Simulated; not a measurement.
# TiRh: varying the input

Aim: change settings of a sound input for TiRh at random, sound and unsound, see how each run ends, and step back from each failure until it runs.

Computed with an electronic-structure code (DFT PBE, scalar-relativistic, plane waves, PAW for the reference; the trials change it, as their inputs show, unless a step's input says otherwise).

10 further runs of the same task are left out: 7 that didn't finish, 3 set aside as unsound or not needed.

## Step 1: The structure to begin with

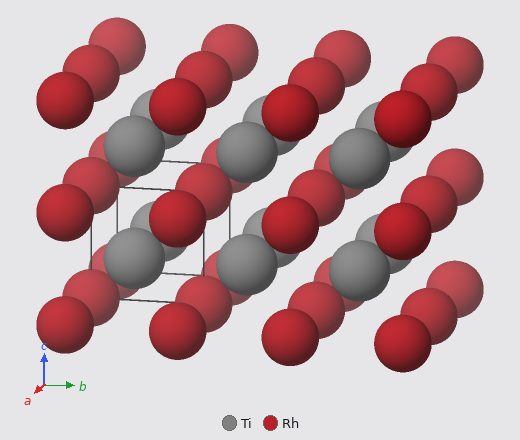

Start, viewed slightly off an axis; titanium grey, rhodium red. 2×3×2 cells are drawn. Atoms on the faces are drawn again on the opposite ones.

Structure file:

```cif
data_structure
_symmetry_space_group_name_H-M 'Pm-3m'
_symmetry_Int_Tables_number 221
_cell_length_a 3.1152
_cell_length_b 3.1152
_cell_length_c 3.1152
_cell_angle_alpha 90.000
_cell_angle_beta 90.000
_cell_angle_gamma 90.000
_cell_volume 30.23
loop_
_atom_site_label
_atom_site_type_symbol
_atom_site_symmetry_multiplicity
_atom_site_Wyckoff_symbol
_atom_site_fract_x
_atom_site_fract_y
_atom_site_fract_z
_atom_site_occupancy
Ti1 Ti 1 b 0.50000 0.50000 0.50000 1
Rh1 Rh 1 a 0.00000 0.00000 0.00000 1
```

Source of the structure: the Materials Project (structure only). It is taken as it stands there.

## Step 2: The reference input

The input, input.yaml:

```yaml
crystal:
  lattice:
    - [3.115202, 0.0, 0.0]
    - [0.0, 3.115202, 0.0]
    - [0.0, 0.0, 3.115202]
  atoms:
    - { symbol: Ti, position: [0.5, 0.5, 0.5] }
    - { symbol: Rh, position: [0.0, 0.0, 0.0] }
basis:
  ecutwfc: 420
kpoints:
  mp_grid: { grid: [6, 6, 6] }
hamiltonian:
  xc: pbe
scf:
  occupations: { method: gaussian, width: 0.1 }
output:
  forces: true
  stress: true
  eigenvalues: true
```

It was run beforehand and gave: -4451.9988 eV/atom at zero smearing, pressure -0.64 GPa, largest force 0.000 eV/Å, no gap on the mesh, in 6 SCF cycles and 2.9 s.

These settings were drawn at random to show what each does; none of the numbers is a converged property of the crystal. Energies are extrapolated to zero smearing. Many trials also carry a cap on SCF cycles, which stays when other changes are undone.

## Step 3: Trial 1

Changes to input.yaml since step 2:

```diff
@@ -10,4 +10,5 @@
   ecutwfc: 420
+  ecutrho_ratio: 10
 kpoints:
-  mp_grid: { grid: [6, 6, 6] }
+  mp_grid: { grid: [2, 5, 1] }
 hamiltonian:
@@ -15,3 +16,6 @@
 scf:
-  occupations: { method: gaussian, width: 0.1 }
+  occupations: { method: tetrahedron }
+  mixing: { algorithm: anderson, ndim: 20 }
+  initial_density: { chi_scale: 0, normalization: atom }
+  max_iter: 56
 output:
```

The run is started by

```bash
dft run input.yaml --threads 1 --pin off --max-ram 1331MiB --backend cpu --events-out ev --progress --plain --runs-dir out
```

What it wrote (excerpt; [...] marks lines left out):

```text
Warning: output.forces, output.stress, relax.cell or npt_langevin: where a Kohn–Sham band that disperses or a degenerate level is filled in part under the method tetrahedron, the forces or the stress that this run publishes need not agree with its energy (scf.occupations.method in the [...]
Warning: crystal.symmetry: narrowed to the stabiliser of the k-point mesh — unitary ops 48 → 8; excluded 40 operations that carry a point of the 2×5×1 mesh (shift [0, 0, 0]) off the mesh (the run samples exactly the mesh kpoints.mp_grid names, as under crystal.symmetry.detect: false, and [...]
Warning: RAYON_NUM_THREADS=1 ignored (pool sized by the plan → 1); use --threads N
band count auto-derived: 20 (N_el = 29.0; filled up to band 15; 19 by the electrons, moments and atoms)
[...]
Pseudopotentials: kind: paw
Pseudopotential: Ti, paw, valence charge 12, recommended cutoff 420 eV (normal), Ti.paw
Pseudopotential: Rh, paw, valence charge 17, recommended cutoff 420 eV (normal), Rh.paw
Functional definition: PBE
[...]
Crystal: 2 atoms, lattice volume = 30.231 Å³
Basis set: ecut = 420 eV, 619 PW (Γ), exchange–correlation on 72×72×72 points (8 copies of the dense FFT grid, shifted against one another)
Bands: 20, of which v1, the nominal top of the filled ones, is band 15 counted from 1 (14 counted from 0)
Symmetry: 8 space group operations
k-points: 6 of 10
[...]
SCF iter   1: F=—  HF=-8905.521594 eV  |F-HF|=—  |Δ(HF+E_count)|=         —  Δρ=1.17e-1  dr2=3.58e0  ethr=3.10e-3  ⟨swp⟩=4.2  Hψ=476  notcnv=0
[...]
SCF iter   9: F=-8904.723653 eV  HF=-8904.723653 eV  |F-HF|=2.25e-8  |Δ(HF+E_count)|=   1.55e-6  Δρ=1.08e-5  dr2=3.55e-8  ethr=3.45e-10  ⟨swp⟩=5.0  Hψ=422  notcnv=0
[...]
SCF converged after 9 iterations
Stability not checked: this state was not tested for a lower state beside it, because cold or Methfessel-Paxton smearing, or corrected tetrahedra, fill the levels in a way that the test cannot read (fill_not_monotonic; see scf.lower_state_search)
Free energy (F): -8904.723653 eV
[...]
E sigma→0 (E₀):  -8904.723653 eV
Entropy (-TS):   -0.096246 eV (-48.123 meV/atom)
Fermi energy:    18.187942 eV
[...]
--- Forces (eV/Å), atoms counted from 1 ---
  atom   1  Ti    -0.00000000     0.00000000     0.00000000
  atom   2  Rh     0.00000000     0.00000000     0.00000000
[...]
--- Stress (GPa, compression-positive) ---
       -2.273689       0.000000       0.000000
        0.000000     -12.351289       0.000000
        0.000000       0.000000       9.425704
  P = ⅓ Tr σ = -1.7331 GPa (-17.331 kbar)
--- Band table (eV; the first three rows and the last of 6) ---
  k-point 0: bands = ["-60.2466", "-39.2431", "-28.2197", "-28.1999", "-27.9936", "-15.4593", "-15.3957", "-15.3084", "10.8793", "13.1750", "13.3835", "16.0925", "16.1927", "16.2199", "19.0483", "19.2135", "20.7329", "20.8168", "20.8530", "26.8659"]
[...]
```

Wall time 2.1 s (1 thread of an x86-64 CPU, shared host); peak memory 0.31 GiB.

The run converges in 9 SCF iterations on 6 irreducible k-points: energy 363 meV per atom below the reference, pressure -1.73 GPa, no gap on the mesh. It warns that the mesh lowers the symmetry; that forces and stress under tetrahedra may miss the energy's slope.

## Step 4: Trial 2

Changes to input.yaml since step 2:

```diff
@@ -10,4 +10,5 @@
   ecutwfc: 420
+  ecutrho_ratio: 3
 kpoints:
-  mp_grid: { grid: [6, 6, 6] }
+  mp_grid: { grid: [5, 1, 6] }
 hamiltonian:
@@ -15,3 +16,9 @@
 scf:
-  occupations: { method: gaussian, width: 0.1 }
+  occupations: { method: none }
+  mixing:
+    algorithm: msr1
+    beta: 0.044
+    ndim: 1
+    preconditioner: local_kerker
+  max_iter: 69
 output:
```

The run is started by

```bash
dft run input.yaml --threads 1 --pin off --max-ram 1331MiB --backend cpu --events-out ev --progress --plain --runs-dir out
```

What it wrote:

```text
Error: YAML parse error: error: line 17 column 26: unknown occupation method `none` (expected fermi_dirac | gaussian | methfessel_paxton | cold | fixed | tetrahedron | tetrahedron_uncorrected | explicit)
  --> <input>:17:26
   |
15 |   xc: pbe
16 | scf:
17 |   occupations: { method: none }
   |                          ^ unknown occupation method `none` (expected fermi_dirac | gaussian | methfessel_paxton | cold | fixed | tetrahedron | tetrahedron_uncorrected | explicit)
18 |   mixing:
19 |     algorithm: msr1
   |
```

Wall time 0.04 s (1 thread, shared host); peak memory 0.05 GiB.

The program refuses the input.

## Step 5: Trial 2, with the occupations set back

Changes to input.yaml since step 4:

```diff
@@ -16,3 +16,3 @@
 scf:
-  occupations: { method: none }
+  occupations: { method: gaussian, width: 0.1 }
   mixing:
```

The run is started by

```bash
dft run input.yaml --threads 1 --pin off --max-ram 1331MiB --backend cpu --events-out ev --progress --plain --runs-dir out
```

What it wrote (excerpt; [...] marks lines left out):

```text
Warning: basis.ecutrho_ratio = 3 (ecutrho = 1260 eV) is below the records' recommended 1680 eV
Warning: crystal.symmetry: narrowed to the stabiliser of the k-point mesh — unitary ops 48 → 8; excluded 40 operations that carry a point of the 5×1×6 mesh (shift [0, 0, 0]) off the mesh (the run samples exactly the mesh kpoints.mp_grid names, as under crystal.symmetry.detect: false, and [...]
settings of this run that can trade accuracy for cost: basis.ecutrho_ratio < 4. Do not mix this run's numbers with those of runs without the same settings; the input reference describes each key
Warning: RAYON_NUM_THREADS=1 ignored (pool sized by the plan → 1); use --threads N
[...]
Pseudopotentials: kind: paw
Pseudopotential: Ti, paw, valence charge 12, recommended cutoff 420 eV (normal), Ti.paw
Pseudopotential: Rh, paw, valence charge 17, recommended cutoff 420 eV (normal), Rh.paw
Functional definition: PBE
[...]
Crystal: 2 atoms, lattice volume = 30.231 Å³
Basis set: ecut = 420 eV, 619 PW (Γ), exchange–correlation on 40×40×40 points (8 copies of the dense FFT grid, shifted against one another)
[...]
SCF iter  44: F=-8905.117652 eV  HF=-8905.117652 eV  |F-HF|=2.95e-9  |Δ(HF+E_count)|=  7.28e-12  Δρ=4.39e-6  dr2=3.47e-9  ethr=1.21e-11  ⟨swp⟩=2.0  Hψ=858  notcnv=0
[...]
SCF converged after 44 iterations
Free energy (F): -8905.117652 eV
[...]
E sigma→0 (E₀):  -8905.108932 eV
Entropy (-TS):   -0.017440 eV (-8.720 meV/atom)
Fermi energy:    18.366853 eV
[...]
--- Forces (eV/Å), atoms counted from 1 ---
  atom   1  Ti     0.00000000     0.00000000     0.00000000
  atom   2  Rh     0.00000000     0.00000000     0.00000000
[...]
--- Stress (GPa, compression-positive) ---
      -13.212334       0.000000       0.000000
        0.000000       9.467435       0.000000
        0.000000       0.000000      -6.735969
  P = ⅓ Tr σ = -3.4936 GPa (-34.936 kbar)
--- Band table (eV; the first three rows and the last of 12) ---
  k-point 0: bands = ["-60.2492", "-39.3078", "-28.2129", "-28.1526", "-28.0404", "-15.5067", "-15.5027", "-15.3433", "10.8810", "13.2045", "13.3647", "16.1222", "16.1808", "16.2060", "19.0145", "19.1824", "20.6737", "20.7908", "20.7993"]
[...]
settings of this run that can trade accuracy for cost: basis.ecutrho_ratio < 4. Do not mix this run's numbers with those of runs without the same settings; the input reference describes each key
```

Wall time 7.7 s (1 thread of an x86-64 CPU, shared host); peak memory 0.32 GiB.

The run converges in 44 SCF iterations on 12 irreducible k-points: energy 556 meV per atom below the reference, pressure -3.49 GPa, no gap on the mesh. It warns that the density cutoff lies under the recommended one; that the mesh lowers the symmetry.

## Step 6: Trial 3

The input, input.yaml:

```yaml
crystal:
  lattice:
    - [3.115202, 0.0, 0.0]
    - [0.0, 3.115202, 0.0]
    - [0.0, 0.0, 3.115202]
  atoms:
    - { symbol: Ti, position: [0.5, 0.5, 0.5] }
    - { symbol: Rh, position: [0.0, 0.0] }
basis:
  ecutwfc: 420
  precision: mixed
kpoints:
  mp_grid: { grid: [6, 6, 6] }
hamiltonian:
  xc: blyp
scf:
  occupations: { method: fermi_dirac, width: "0.005 Ry" }
  max_iter: 71
output:
  forces: true
  stress: true
  eigenvalues: true
```

The run is started by

```bash
dft run input.yaml --threads 1 --pin off --max-ram 1331MiB --backend cpu --events-out ev --progress --plain --runs-dir out
```

What it wrote:

```text
Error: YAML parse error: error: line 8 column 21: invalid length 2, expected an array of length 3
  --> <input>:8:21
   |
 6 |   atoms:
 7 |     - { symbol: Ti, position: [0.5, 0.5, 0.5] }
 8 |     - { symbol: Rh, position: [0.0, 0.0] }
   |                     ^ invalid length 2, expected an array of length 3
 9 | basis:
10 |   ecutwfc: 420
   |
```

Wall time 0.03 s (1 thread, shared host); peak memory 0.05 GiB.

The program refuses the input.

## Step 7: Trial 3, with the structure set back

Changes to input.yaml since step 6:

```diff
@@ -7,3 +7,3 @@
     - { symbol: Ti, position: [0.5, 0.5, 0.5] }
-    - { symbol: Rh, position: [0.0, 0.0] }
+    - { symbol: Rh, position: [0.0, 0.0, 0.0] }
 basis:
```

The run is started by

```bash
dft run input.yaml --threads 1 --pin off --max-ram 1331MiB --backend cpu --events-out ev --progress --plain --runs-dir out
```

What it wrote:

```text
Error: YAML parse error: error: line 11 column 14: unknown variant `mixed`, expected one of auto, f64
  --> <input>:11:14
   |
 9 | basis:
10 |   ecutwfc: 420
11 |   precision: mixed
   |              ^ unknown variant `mixed`, expected one of auto, f64
12 | kpoints:
13 |   mp_grid: { grid: [6, 6, 6] }
   |
```

Run time: 0.02 s. Hardware: 1 thread, shared host; peak memory 0.05 GiB.

The program refuses the input.

## Step 8: Trial 3, with the grid and accuracy keys set back

Changes to input.yaml since step 7:

```diff
@@ -10,3 +10,2 @@
   ecutwfc: 420
-  precision: mixed
 kpoints:
```

The run is started by

```bash
dft run input.yaml --threads 1 --pin off --max-ram 1331MiB --backend cpu --events-out ev --progress --plain --runs-dir out
```

What it wrote (excerpt; [...] marks lines left out):

```text
[...]
SCF converged after 6 iterations
Free energy (F): -8924.496893 eV
[...]
E sigma→0 (E₀):  -8924.475842 eV
Entropy (-TS):   -0.042101 eV (-21.051 meV/atom)
Fermi energy:    18.717116 eV
[...]
--- Forces (eV/Å), atoms counted from 1 ---
  atom   1  Ti     0.00000000     0.00000000     0.00000000
  atom   2  Rh    -0.00000000    -0.00000000    -0.00000000
[...]
--- Stress (GPa, compression-positive) ---
        6.555976       0.000000       0.000000
        0.000000       6.555976       0.000000
        0.000000       0.000000       6.555976
  P = ⅓ Tr σ = 6.5560 GPa (65.560 kbar)
--- Band table (eV; the first three rows and the last of 20) ---
  k-point 0: bands = ["-60.0139", "-38.7557", "-27.8841", "-27.8841", "-27.8841", "-14.9796", "-14.9796", "-14.9796", "11.5148", "13.7382", "13.7382", "16.4456", "16.4456", "16.4456", "19.5301", "19.5301", "21.1010", "21.1010", "21.1010"]
[...]
```

It took 2.4 s on 1 thread of an x86-64 CPU, shared host; peak memory 0.31 GiB.

The run converges in 6 SCF iterations on 20 irreducible k-points: pressure 6.56 GPa, no gap on the mesh.

(Part 1 of 2 ends here.)
